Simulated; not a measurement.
## The complex Ca_Al-Bi_N in AlN (P6_3mc) at charge +1

How does the lattice of AlN (P6_3mc) respond to Ca_Al-Bi_N at charge +1, and which states lie at the filling edge? The model is a cell of 72 host atoms with 1 Al and 1 N taken out and 1 Ca and 1 Bi put in.

Main program and level: unnamed code; plane-wave PAW DFT, r2SCAN; relaxation and single points of a defect supercell at fixed charge in a uniform background.

### Step 1. Set-up

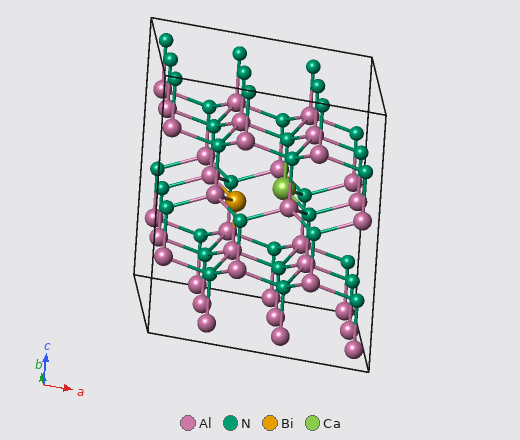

The starting structure, seen slightly off an axis (aluminium pink, nitrogen teal, bismuth orange, calcium green).

The cell holds 72 atoms: 35 Al, 35 N, 1 Bi and 1 Ca. Its edges and angles: a = 9.320 Å, b = 9.320 Å, c = 9.956 Å, α = 90.0°, β = 90.0°, γ = 120.0°. It derives from AlN (space group P6_3mc). Nearest the centre at fractional (0.333, 0.500, 0.470): Ca34 at 0.94 Å, Bi11 at 0.94 Å, Al9 at 2.37 Å, N40 at 2.37 Å, Al2 at 2.39 Å, N43 at 2.39 Å, N35 at 2.39 Å, Al10 at 2.39 Å. The cell carries charge +1.

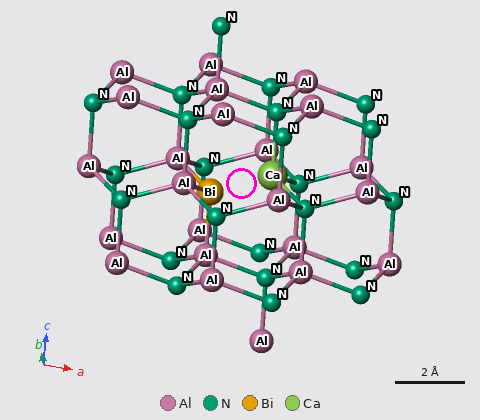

The atoms within 5 Å of the centre. A ring marks the centre wherever it is empty.

Coordinates:

```xyz
72
Lattice="9.3196 0.0000 0.0000 -4.6598 8.0710 0.0000 0.0000 0.0000 9.9565" Properties=species:S:1:pos:R:3 pbc="T T T"
Al    1.5533    0.8968    2.4852
Al    0.0000    1.7936    4.9743
N     1.5533    0.8968    4.3848
N     0.0000    1.7936    1.8957
Al    1.5533    0.8968    7.4634
Al    0.0000    1.7936    9.9525
N     1.5533    0.8968    9.3631
N     0.0000    1.7936    6.8739
Al    0.0000    3.5871    2.4852
Al   -1.5533    4.4839    4.9743
Bi    0.0000    3.5871    4.3848
N    -1.5533    4.4839    1.8957
Al    0.0000    3.5871    7.4634
Al   -1.5533    4.4839    9.9525
N     0.0000    3.5871    9.3631
N    -1.5533    4.4839    6.8739
Al   -1.5533    6.2774    2.4852
Al   -3.1065    7.1742    4.9743
N    -1.5533    6.2774    4.3848
N    -3.1065    7.1742    1.8957
Al   -1.5533    6.2774    7.4634
Al   -3.1065    7.1742    9.9525
N    -1.5533    6.2774    9.3631
N    -3.1065    7.1742    6.8739
Al    4.6598    0.8968    2.4852
Al    3.1065    1.7936    4.9743
N     4.6598    0.8968    4.3848
N     3.1065    1.7936    1.8957
Al    4.6598    0.8968    7.4634
Al    3.1065    1.7936    9.9525
N     4.6598    0.8968    9.3631
N     3.1065    1.7936    6.8739
Al    3.1065    3.5871    2.4852
Ca    1.5533    4.4839    4.9743
N     3.1065    3.5871    4.3848
N     1.5533    4.4839    1.8957
Al    3.1065    3.5871    7.4634
Al    1.5533    4.4839    9.9525
N     3.1065    3.5871    9.3631
N     1.5533    4.4839    6.8739
Al    1.5533    6.2774    2.4852
Al    0.0000    7.1742    4.9743
N     1.5533    6.2774    4.3848
N     0.0000    7.1742    1.8957
Al    1.5533    6.2774    7.4634
Al    0.0000    7.1742    9.9525
N     1.5533    6.2774    9.3631
N     0.0000    7.1742    6.8739
Al    7.7663    0.8968    2.4852
Al    6.2130    1.7936    4.9743
N     7.7663    0.8968    4.3848
N     6.2130    1.7936    1.8957
Al    7.7663    0.8968    7.4634
Al    6.2130    1.7936    9.9525
N     7.7663    0.8968    9.3631
N     6.2130    1.7936    6.8739
Al    6.2130    3.5871    2.4852
Al    4.6598    4.4839    4.9743
N     6.2130    3.5871    4.3848
N     4.6598    4.4839    1.8957
Al    6.2130    3.5871    7.4634
Al    4.6598    4.4839    9.9525
N     6.2130    3.5871    9.3631
N     4.6598    4.4839    6.8739
Al    4.6598    6.2774    2.4852
Al    3.1065    7.1742    4.9743
N     4.6598    6.2774    4.3848
N     3.1065    7.1742    1.8957
Al    4.6598    6.2774    7.4634
Al    3.1065    7.1742    9.9525
N     4.6598    6.2774    9.3631
N     3.1065    7.1742    6.8739
```

The host's dielectric constants go in as inputs: (4.49, 4.49, 4.72) for the electrons alone, (8.15, 8.15, 9.65) with the ions, computed on the host (DFPT, PBEsol, on the r2SCAN cell), and a cell off the functional's own equilibrium shifts the ionic part.

The cell's shortest repeat is 9.3 Å.

The run is spin-polarised, with the moment locked to 2 μB.

### Step 2. Geometry, r2SCAN

Random displacements of about 0.05 Å break the site symmetry at the start, so that the relaxation can reach a distorted minimum if there is one. Forces are taken at one point at (¼, ¼, ¼). The cell holds 1 electron fewer than the neutral one, with a uniform background that keeps it neutral on the whole. The moment is locked at 2 μB to get this spin state; other moments, where tried, are runs of their own.

qp1_M2.relax/input.yaml reads:

```yaml
crystal:
  lattice:
    - [3.10652185, 3.0e-08, 0.0]
    - [-1.55326095, 2.69032682, 0.0]
    - [0.0, 0.0, 4.97823886]
  atoms:
    - { symbol: Al, position: [0.66666667, 0.33333333, 0.49920333] }
    - { symbol: Al, position: [0.33333333, 0.66666667, 0.99920333] }
    - { symbol: "N", position: [0.66666667, 0.33333333, 0.88079667] }
    - { symbol: "N", position: [0.33333333, 0.66666667, 0.38079667] }
  supercell: [3, 3, 2]
  defects:
    - { substitution: { at: 33, symbol: Ca } }
    - { substitution: { at: 10, symbol: Bi } }
total_charge: 1
basis:
  ecutwfc: 500
  xc_grid: 2
hamiltonian:
  xc: r2scan
  pseudopotentials: { kind: paw, paw: { folder: soft_1 } }
kpoints:
  mp_grid: { grid: [1, 1, 1], shift: [0.25, 0.25, 0.25] }
magnetization:
  spin_polarized: true
  initial_magnetization: 2
  spin_locking: { lock_magnetization: hard }
scf:
  occupations: { method: fixed }
  max_iter: 60
output:
  forces: true
  charged_corrections:
    epsilon: [4.49, 4.49, 4.72]
    static_epsilon: [8.15, 8.15, 9.65]
    defect_position: [0.333333, 0.5, 0.47]
relax:
  f_tol: 0.02
  max_steps: 80
  random_displacement: { amplitude: 0.05, seed: 9307 }
checkpoint:
  write: "../qp1_M2.relax.run"
  compress: false
  write_wavefunctions: true
  write_every: 100000
```

Run with:

```
> dft run input.yaml --threads 4 --pin off --max-ram 7536MiB --backend cpu --events-out ev --progress --plain --runs-dir out
```

Numbers of over 12 decimals in the logs are rounded to 6 here.

What it wrote:

```text
[... repeated set-up lines and file paths are left out, and long positions are rounded to six places ...]
Warning: This run holds its total moment fixed (magnetization.spin_locking.lock_magnetization: hard) and mixes its density by anderson or broyden (scf.mixing.algorithm, typed or taken by auto). [...]
Engine: dft, aarch64-unknown-linux-gnu
Pseudopotentials: kind: paw
Pseudopotential: Al, paw, valence charge 3, recommended cutoff 500 eV (meta_gga), soft_1/Al.paw
Pseudopotential: N, paw, valence charge 5, recommended cutoff 500 eV (meta_gga), soft_1/N.paw
Pseudopotential: Bi, paw, valence charge 15, recommended cutoff 500 eV (meta_gga), soft_1/Bi.paw
Pseudopotential: Ca, paw, valence charge 10, recommended cutoff 500 eV (meta_gga), soft_1/Ca.paw
Functional definition: r2SCAN
  parameter k0 = 0.174
  parameter k1 = 0.065
  parameter a1 = 4.9479
  exchange = r2scan_x(k0 = k0, k1 = k1, a1 = a1)
  correlation = r2scan_c
Crystal: 72 atoms, lattice volume = 748.907 Å³
Basis set: ecut = 500 eV, 18913 PW (Γ), exchange–correlation on 144×144×150 points (8 copies of the dense FFT grid, shifted against one another)
Bands: 225, of which v1, the nominal top of the filled ones, is band 152 counted from 1 (151 counted from 0)
Symmetry: 1 space group operations
k-points: 1
Non-local potential: Al, projectors of the file, l = 0: 2, l = 1: 2, l = 2: 1
Non-local potential: N, projectors of the file, l = 0: 2, l = 1: 2, l = 2: 1
Non-local potential: Bi, projectors of the file, l = 0: 2, l = 1: 2, l = 2: 2, l = 3: 1
Non-local potential: Ca, projectors of the file, l = 0: 3, l = 1: 2, l = 2: 2
PAW form: soft (Blöchl's): semilocal exchange-correlation on the pseudo side does not see the compensation charge
PAW frozen core: Al, regenerated for the run's functional (the file was generated under x = pbe(κ = 0.804, μ = 0.219515), c = pbe(β = 0.066725))
PAW frozen core: N, regenerated for the run's functional (the file was generated under x = pbe(κ = 0.804, μ = 0.219515), c = pbe(β = 0.066725))
PAW frozen core: Bi, regenerated for the run's functional (the file was generated under x = pbe(κ = 0.804, μ = 0.219515), c = pbe(β = 0.066725))
PAW frozen core: Ca, regenerated for the run's functional (the file was generated under x = pbe(κ = 0.804, μ = 0.219515), c = pbe(β = 0.066725))
PAW one-centre angular grid: Al, 302 points (default); XC on 160 Gauss nodes
PAW one-centre angular grid: N, 302 points (default); XC on 160 Gauss nodes
PAW one-centre angular grid: Bi, 590 points (default); XC on 160 Gauss nodes
PAW one-centre angular grid: Ca, 302 points (default); XC on 160 Gauss nodes
Initial density: superposition of atomic densities (chi_scale 0.1, normalization cell, long waves kept (reshape's long-wave potential 0.49 eV rms))
Starting moments: Σ|m| = 2 μB on 72 of 72 sites
Initial wavefunctions: pseudopotential atomic-orbital guess
Functional: x = r2scan, c = r2scan; τ floored in thin density (d = 2e-4 eV/Å³)
SCF iter   1: F=—  HF=-46753.248477 eV  |F-HF|=—  |Δ(HF+E_count)|=         —  Δρ=6.85e-2 (↑6.85e-2 ↓6.68e-2)  dr2=2.20e2  dr2_τ=4.86e0  dr2_m=1.47e-1  M=2.000 μB ∫|m|=2.004 μB  β_m=1.20  ethr=3.10e-3  ⟨swp⟩=8.0  Hψ=2246  notcnv=0  defer=139
preconditioner: auto → Resta (q_TF=auto, 2.348 Å⁻¹)  ε∞=3.4  [insulator: Δε(μ)=0.014 eV  Ē_g=14.824 eV  n_scr=162 (ndim 8)  ℏωp=22.9 eV  f_vac=0.000  ε∞_Penn≈3.4]
spin=Collinear: Resta preconditioning applied to the charge; magnetization (m = ρ↑ − ρ↓) channel mixes plain (no charge-response kernel on spin).
SCF iter   2: F=—  HF=-46711.747498 eV  |F-HF|=—  |Δ(HF+E_count)|=    4.15e1  Δρ=3.70e-2 (↑3.63e-2 ↓3.70e-2)  dr2=5.70e1  dr2_τ=4.15e-1  dr2_m=1.74e-1  M=2.000 μB ∫|m|=2.309 μB  β_m=1.20  ethr=3.10e-3  ⟨swp⟩=5.5  Hψ=806  notcnv=0  defer=142  κ⁻¹=1.0e0(r=1)
SCF iter   3: F=—  HF=-46704.588270 eV  |F-HF|=—  |Δ(HF+E_count)|=    7.16e0  Δρ=1.87e-2 (↑1.83e-2 ↓1.87e-2)  dr2=7.40e0  dr2_τ=1.03e-1  dr2_m=1.02e-1  M=2.000 μB ∫|m|=2.339 μB  β_m=1.20  ethr=3.10e-3  ⟨swp⟩=6.0  Hψ=826  notcnv=0  defer=141  κ⁻¹=9.2e-2(r=2)
SCF iter   4: F=—  HF=-46705.379462 eV  |F-HF|=—  |Δ(HF+E_count)|=   7.91e-1  Δρ=1.32e-2 (↑1.28e-2 ↓1.32e-2)  dr2=2.84e0  dr2_τ=3.84e-2  dr2_m=2.02e-2  M=2.000 μB ∫|m|=2.225 μB  β_m=1.20  ethr=2.43e-3  ⟨swp⟩=3.5  Hψ=737  notcnv=0  defer=140  κ⁻¹=9.3e-3(r=3)
SCF iter   5: F=—  HF=-46705.507211 eV  |F-HF|=—  |Δ(HF+E_count)|=   1.28e-1  Δρ=5.80e-3 (↑5.80e-3 ↓5.76e-3)  dr2=5.23e-1  dr2_τ=1.29e-2  dr2_m=1.99e-2  M=2.000 μB ∫|m|=2.197 μB  β_m=1.20  ethr=9.33e-4  ⟨swp⟩=2.5  Hψ=435  notcnv=0  defer=142  κ⁻¹=5.5e-3(r=4)
SCF iter   6: F=—  HF=-46705.636327 eV  |F-HF|=—  |Δ(HF+E_count)|=   1.29e-1  Δρ=4.93e-3 (↑1.89e-3 ↓4.93e-3)  dr2=3.85e-1  dr2_τ=5.74e-3  dr2_m=3.45e-2  M=2.000 μB ∫|m|=2.189 μB  β_m=1.20  ethr=1.72e-4  ⟨swp⟩=3.0  Hψ=508  notcnv=0  defer=142  κ⁻¹=9.0e-4(r=5)
SCF iter   7: F=—  HF=-46705.628856 eV  |F-HF|=—  |Δ(HF+E_count)|=   7.47e-3  Δρ=3.32e-3 (↑1.66e-3 ↓3.32e-3)  dr2=2.03e-1  dr2_τ=2.25e-3  dr2_m=1.16e-2  M=2.000 μB ∫|m|=2.181 μB  β_m=1.20  ethr=1.27e-4  ⟨swp⟩=2.0  Hψ=506  notcnv=0  defer=142  κ⁻¹=1.9e-4(r=6)
SCF iter   8: F=—  HF=-46705.624642 eV  |F-HF|=—  |Δ(HF+E_count)|=   4.21e-3  Δρ=1.80e-3 (↑7.02e-4 ↓1.80e-3)  dr2=4.21e-2  dr2_τ=8.78e-4  dr2_m=5.60e-3  M=2.000 μB ∫|m|=2.177 μB  β_m=1.20  ethr=6.69e-5  ⟨swp⟩=3.0  Hψ=614  notcnv=0  defer=142  κ⁻¹=2.4e-5(r=7)
SCF iter   9: F=—  HF=-46705.625507 eV  |F-HF|=—  |Δ(HF+E_count)|=   8.65e-4  Δρ=5.29e-4 (↑4.59e-4 ↓5.29e-4)  dr2=5.08e-3  dr2_τ=8.40e-5  dr2_m=1.34e-4  M=2.000 μB ∫|m|=2.174 μB  β_m=1.20  ethr=1.39e-5  ⟨swp⟩=2.5  Hψ=577  notcnv=0  defer=142  κ⁻¹=1.9e-5(r=8)
SCF iter  10: F=—  HF=-46705.625500 eV  |F-HF|=—  |Δ(HF+E_count)|=   6.70e-6  Δρ=2.71e-4 (↑2.42e-4 ↓2.71e-4)  dr2=1.12e-3  dr2_τ=2.02e-5  dr2_m=2.89e-5  M=2.000 μB ∫|m|=2.174 μB  β_m=1.20  ethr=1.67e-6  ⟨swp⟩=2.5  Hψ=710  notcnv=0  defer=142  κ⁻¹=1.0e-5(r=8)
SCF iter  11: F=—  HF=-46705.625664 eV  |F-HF|=—  |Δ(HF+E_count)|=   1.64e-4  Δρ=1.76e-4 (↑1.42e-4 ↓1.76e-4)  dr2=4.76e-4  dr2_τ=8.11e-6  dr2_m=2.36e-5  M=2.000 μB ∫|m|=2.174 μB  β_m=1.20  ethr=3.69e-7  ⟨swp⟩=2.0  Hψ=580  notcnv=0  defer=142  κ⁻¹=7.4e-5(r=8)
SCF iter  12: F=—  HF=-46705.625763 eV  |F-HF|=—  |Δ(HF+E_count)|=   9.84e-5  Δρ=5.60e-5 (↑4.05e-5 ↓5.60e-5)  dr2=5.74e-5  dr2_τ=7.64e-7  dr2_m=2.95e-6  M=2.000 μB ∫|m|=2.174 μB  β_m=1.20  ethr=1.57e-7  ⟨swp⟩=2.0  Hψ=606  notcnv=0  defer=142  κ⁻¹=1.9e-5(r=8)
[...]
SCF iter   2: F=—  HF=-46731.762975 eV  |F-HF|=—  |Δ(HF+E_count)|=   1.60e-4  Δρ=5.68e-5 (↑4.87e-5 ↓5.68e-5)  dr2=9.89e-5  dr2_τ=4.44e-7  dr2_m=8.36e-7  M=2.000 μB ∫|m|=2.206 μB  β_m=1.20  ethr=6.06e-8  ⟨swp⟩=2.0  Hψ=770  notcnv=0  defer=142  κ⁻¹=1.0e0(r=1)
SCF iter   3: F=—  HF=-46731.762423 eV  |F-HF|=—  |Δ(HF+E_count)|=   5.51e-4  Δρ=3.57e-5 (↑3.15e-5 ↓3.57e-5)  dr2=3.91e-5  dr2_τ=1.57e-7  dr2_m=1.49e-7  M=2.000 μB ∫|m|=2.206 μB  β_m=1.20  ethr=3.25e-8  ⟨swp⟩=2.0  Hψ=613  notcnv=0  defer=137  κ⁻¹=9.6e-2(r=2)
SCF iter   4: F=—  HF=-46731.762419 eV  |F-HF|=—  |Δ(HF+E_count)|=   4.82e-6  Δρ=1.79e-5 (↑1.79e-5 ↓1.56e-5)  dr2=8.93e-6  dr2_τ=4.35e-8  dr2_m=5.41e-8  M=2.000 μB ∫|m|=2.206 μB  β_m=1.20  ethr=1.29e-8  ⟨swp⟩=2.0  Hψ=615  notcnv=0  defer=137  κ⁻¹=1.0e-2(r=3)
SCF iter   5: F=—  HF=-46731.762418 eV  |F-HF|=—  |Δ(HF+E_count)|=   3.03e-7  Δρ=6.28e-6 (↑5.55e-6 ↓6.28e-6)  dr2=6.92e-7  dr2_τ=9.02e-9  dr2_m=6.87e-8  M=2.000 μB ∫|m|=2.206 μB  β_m=1.20  ethr=2.94e-9  ⟨swp⟩=2.0  Hψ=615  notcnv=0  defer=137  κ⁻¹=2.0e-3(r=4)
SCF iter   6: F=—  HF=-46731.762419 eV  |F-HF|=—  |Δ(HF+E_count)|=   4.09e-7  Δρ=4.86e-6 (↑3.53e-6 ↓4.86e-6)  dr2=4.68e-7  dr2_τ=3.34e-9  dr2_m=1.97e-8  M=2.000 μB ∫|m|=2.206 μB  β_m=1.20  ethr=2.28e-10  ⟨swp⟩=3.0  Hψ=617  notcnv=0  defer=137  κ⁻¹=5.7e-4(r=5)
SCF iter   7: F=—  HF=-46731.762419 eV  |F-HF|=—  |Δ(HF+E_count)|=   1.11e-7  Δρ=3.11e-6 (↑2.59e-6 ↓3.11e-6)  dr2=2.14e-7  dr2_τ=1.46e-9  dr2_m=3.51e-9  M=2.000 μB ∫|m|=2.206 μB  β_m=1.20  ethr=1.54e-10  ⟨swp⟩=2.5  Hψ=617  notcnv=0  defer=137  κ⁻¹=1.6e-4(r=6)
SCF iter   8: F=-46731.762419 eV  HF=-46731.762419 eV  |F-HF|=4.85e-9  |Δ(HF+E_count)|=   3.04e-8  Δρ=1.17e-6 (↑1.17e-6 ↓1.14e-6)  dr2=2.65e-8  dr2_τ=3.31e-10  dr2_m=5.74e-10  M=2.000 μB ∫|m|=2.206 μB  ethr=3.29e-11  ⟨swp⟩=4.0  Hψ=1282  notcnv=0
SCF 14 converged in 8 iterations: F = -46731.762419 eV  dr2 = 2.65e-8
relax step  14: F+E_penalty+E_count = -46731.76241883 eV  Δ(F+E_penalty+E_count) = -1.308e-4 eV  max|allowed force component| = 8.243e-3 eV/Å  Δτ_max = 0.0032 Å  (8 SCF iters, accepted)
NSCF: frozen V_eff on 1 k-points
the band table was solved once a step of the walk had ended and its energy, with any forces and stress, was formed, with the checks that follow a solve (2455 applications of the Hamiltonian). They found nothing against the state; [...]
iter 1 solved again at ethr=8.71e-12 eV; its pass at ethr=3.10e-3 eV (dr2=2.65e-8 eV) is discarded
SCF iter   1: F=—  HF=-46731.762419 eV  |F-HF|=—  |Δ(HF+E_count)|=         —  Δρ=1.17e-6 (↑1.17e-6 ↓1.14e-6)  dr2=2.65e-8  dr2_τ=3.31e-10  dr2_m=5.74e-10  M=2.000 μB ∫|m|=2.206 μB  β_m=1.20  ethr=8.71e-12  ⟨swp⟩=1.0  Hψ=1250  notcnv=0
SCF iter   2: F=-46731.762419 eV  HF=-46731.762419 eV  |F-HF|=4.82e-9  |Δ(HF+E_count)|=   4.98e-9  Δρ=8.18e-7 (↑8.14e-7 ↓8.18e-7)  dr2=1.35e-8  dr2_τ=1.56e-10  dr2_m=1.67e-10  M=2.000 μB ∫|m|=2.206 μB  ethr=8.71e-12  ⟨swp⟩=3.0  Hψ=1021  notcnv=0
SCF 15 converged in 2 iterations: F = -46731.762419 eV  dr2 = 1.35e-8
NSCF: frozen V_eff on 1 k-points
the band table was solved once a step of the walk had ended and its energy, with any forces and stress, was formed, with the checks that follow a solve (1584 applications of the Hamiltonian). They found nothing against the state; [...]
SCF converged after 2 iterations
Stability not checked: this state was not tested for a lower state beside it, because the mixer in use, unlike msr1, does not test its closes by its own steps (another_mixer; see scf.mixing.algorithm and scf.lower_state_search)
Magnetization: 2.0000 μB (153.0000 up, 151.0000 down)
Absolute magnetization: 2.2238 μB (∫|ρ↑−ρ↓|, with the PAW one-centre terms)
Spin contamination: 0.0093 ħ² per cell (⟨S²⟩ above its minimum at these occupations)
Per-site moments (μB) at R_I (Å): [(-9.234830441550252e-5, 0.772823), (0.00446153, 0.753086), (0.0041668, 0.754239), [... 69 left out ...]
Free energy (F): -46731.762419 eV
Harris-Foulkes:  -46731.762419 eV  (|F-HF|=4.82e-9)
Internal energy: -46731.762419 eV  (E = F + TS)
E sigma→0 (E₀):  -46731.762419 eV
Fermi energy:    9.298445 (↑ 8.999272, ↓ 9.298445) eV
--- Per-component energies (eV) ---
  E_band       = 318.850901
  E_kinetic    = 6071.043985
  E_local      = -9505.074553  (includes V_loc(G=0)·N_el)
  E_nonlocal   = 2032.050213
  E_hartree    = 3590.750957
  E_xc         = -3645.461728
  E_vxc        = -4456.866153  (∫ρ·V_xc dr)
  E_paw        = -32740.722136  (= ΣΔE_a)
  E_vpaw       = -1243.795020  (= ΣTr[D̂ρ^β])
  E_aug_tail   = 0.000365  (compensation charges beyond the density's cutoff)
  E_vtau       = 239.989970  (kinetic-family band-sum trace: ∫τ·v_τ [+ j·A + Jᵃ·Aᵃ] dr)
  E_ewald      = -12531.865666
  E_core_change = -2.483855  (= ΣΔE_core)
  E_smearing   = -0.000000  (= −TS)
  E_closure    = -0.000000  (closes the sum)
  E_deformation_potential = 18.028976  (in the stress; not in F)
  Σ components = -46731.762419   (vs F -46731.762419, Δ=0.00e0)
--- Forces (eV/Å), atoms counted from 1 ---
  atom   1  Al    -0.00001343     0.00157480     0.00120404
  atom   2  Al     0.00449859    -0.00301987    -0.00199994
  [... 6 atoms left out ...]
  atom   9  Al     0.00229690    -0.00174536     0.00508806
  atom  10  Al     0.00823191     0.00170370    -0.00087681
  atom  11  Bi    -0.00564970    -0.00158920    -0.00526155
  [... 1 atom left out ...]
  atom  13  Al    -0.00154878    -0.00000255     0.00070874
  [... 20 atoms left out ...]
  atom  34  Ca     0.00248261    -0.00233582     0.00191570
  atom  35  N      0.00148876    -0.00126357    -0.00147782
  atom  36  N     -0.00211763     0.00021837     0.00466373
  [... 3 atoms left out ...]
  atom  40  N     -0.00141776    -0.00041633     0.00612301
  [... 2 atoms left out ...]
  atom  43  N     -0.00180342    -0.00548805    -0.00136313
  [... 29 atoms left out ...]
  max |Σ_I F_I| component: 2.96e-2 eV/Å
--- Charged-cell corrections in eV (Makov–Payne, q = +1.000 e, ε = [8.150, 8.150, 9.650]) ---
  F (periodic)     = -46731.762419  (uncorrected; the corrections below are reported, never added to it)
  E_corr1          = +0.262777  (monopole, q²α_M/2ε̄L, of the cell on which ε is isotropic)
  F Makov-Payne    = -46731.499641  (F + E_corr1; no measured alignment; for a localised charge, not one spread in a band: unchecked)
  no potential alignment in this run, which stands beside a crystal: run the host's input off dft write-host-input, and read the two finished runs by dft place-levels (neither reads a slab, a wire or a sheet, whose cell leaves a vacuum)
--- Band table (eV) ---
  k-point 0 ↑: bands = ["-31.4239", "-13.7631", "-13.7148", "-13.4983", [... 217 left out ...] "18.4712", "18.5588", "18.6144", "18.6913"]
  k-point 0 ↓: bands = ["-31.3734", "-13.5399", "-13.5055", "-13.3863", [... 217 left out ...] "18.5233", "18.6074", "18.6552", "18.7242"]
--- Relaxed structure (14 steps of the walk, 14 accepted, 0 SCFs on fresh bases) ---
  F+E_penalty+E_count = -46731.76241883 eV   max|allowed force component| = 8.243e-3 eV/Å
  atoms:
    - { symbol: Al, position: [0.218784, 0.108310, 0.249773] }
    - { symbol: Al, position: [0.102285, 0.193220, 0.512516] }
    [... 6 atoms left out ...]
    - { symbol: Al, position: [0.221682, 0.442097, 0.161472] }
    - { symbol: Al, position: [0.101986, 0.579070, 0.516270] }
    - { symbol: Bi, position: [0.280782, 0.474701, 0.420191] }
    [... 1 atom left out ...]
    - { symbol: Al, position: [0.213389, 0.440330, 0.759899] }
    [... 20 atoms left out ...]
    - { symbol: Ca, position: [0.568613, 0.623717, 0.558109] }
    - { symbol: N, position: [0.567256, 0.430870, 0.427692] }
    - { symbol: N, position: [0.453166, 0.559974, 0.173804] }
    [... 3 atoms left out ...]
    - { symbol: N, position: [0.441390, 0.554962, 0.754686] }
    [... 2 atoms left out ...]
    - { symbol: N, position: [0.577790, 0.817261, 0.426792] }
    [... 29 atoms left out ...]
```

Run time: 8 min. Hardware: 4 threads of Arm Neoverse V1, shared host; peak memory 2.8 GiB; 32 min of CPU time.

(Part 1 of 2 ends here.)

[Logs are printed without paths, hosts, clocks, repeated set-up lines and the standing remarks that a program may print on its own settings, such as how far it seeks lower states.]

[Hosts, paths, dates, database ids (printed as entryN), source tags and the programs' standing remarks are cut or masked in the printed files.]

[A defect's name tells the site on which it was built; relaxed atoms can leave that site.]

[For some hosts the program warned that the k-mesh of the response run may be too coarse for force constants and the static dielectric constant; such warnings are not shown here.]
